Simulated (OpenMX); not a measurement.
Consider Cd.

Input

```
from ase.io import read
from ase.calculators.openmx import OpenMX

atoms = read('Cd.cif')

def calculator():
    omx = OpenMX(
        label='Cd',
        command='openmx',
        nohup=True,
        xc='LDA',
        kpts=(11, 11, 11),
        system_currentdirectory='./',
        data_path='./DFT_DATA13',
        level_of_fileout=1,
        definition_of_atomic_species=[['Cd', 'Cd7.0-s3p2d2', 'Cd_CA13']],
        atoms_speciesandcoordinates_unit='Ang',
        atoms_speciesandcoordinates=[['1', 'Cd', '0', '0', '0', 6.0, 6.0]],
        scf_spinpolarization='off',
        scf_electronictemperature=580.226,
        scf_energycutoff=500.0,
        scf_maxiter=100,
        scf_eigenvaluesolver='band',
        scf_mixing_type='rmm-diisk',
        scf_init_mixing_weight=0.05,
        scf_min_mixing_weight=0.001,
        scf_max_mixing_weight=0.3,
        scf_mixing_history=25,
        scf_mixing_startpulay=8,
        scf_criterion=1e-08,
    )
    return omx

atoms.calc = calculator()
print('stress_eV_A3', atoms.get_stress().round(8).tolist())
print('forces_eV_A', atoms.get_forces().round(6).tolist())
print('energy_eV', round(atoms.get_potential_energy(), 6))
```

Run with:

```sh
python run.py > run.log
```

Below, planes, directions and counts refer to the conventional cell (a = 3.07 Å, b = 3.12 Å, c = 3.13 Å, α = 61.56°, β = 61.66°, γ = 60.97°).

Space group P-1; a structure from a database of computed crystals, not necessarily the ambient phase; changed on purpose from its base cell (cell strained at random at fixed volume); computed pressure about −5 GPa in this cell.

These are results of OpenMX Kohn-Sham DFT of a periodic cell, LDA, OpenMX 2013 LDA set in OpenMX, not measurements.

Question: Predict the valence pseudo-density between the atoms.

Answer: Cd–Cd (3.13 Å): ρ is about 0.14 e/Å³ halfway.

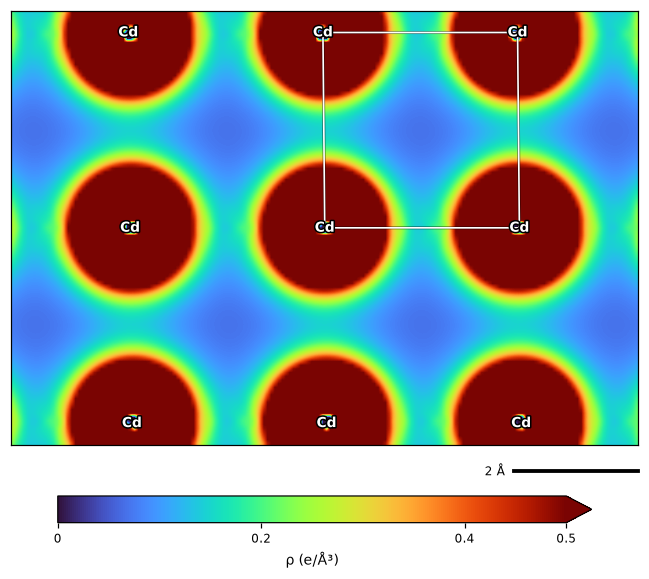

Computed valence pseudo-density on the (110) plane of the conventional cell. 

In a pseudopotential calculation such maps are meaningful between the atoms, not at the nuclei.

Timing: the LDA single point behind this took 42 s on one thread of Arm Neoverse V1. The host was shared with other jobs, which can slow a run.
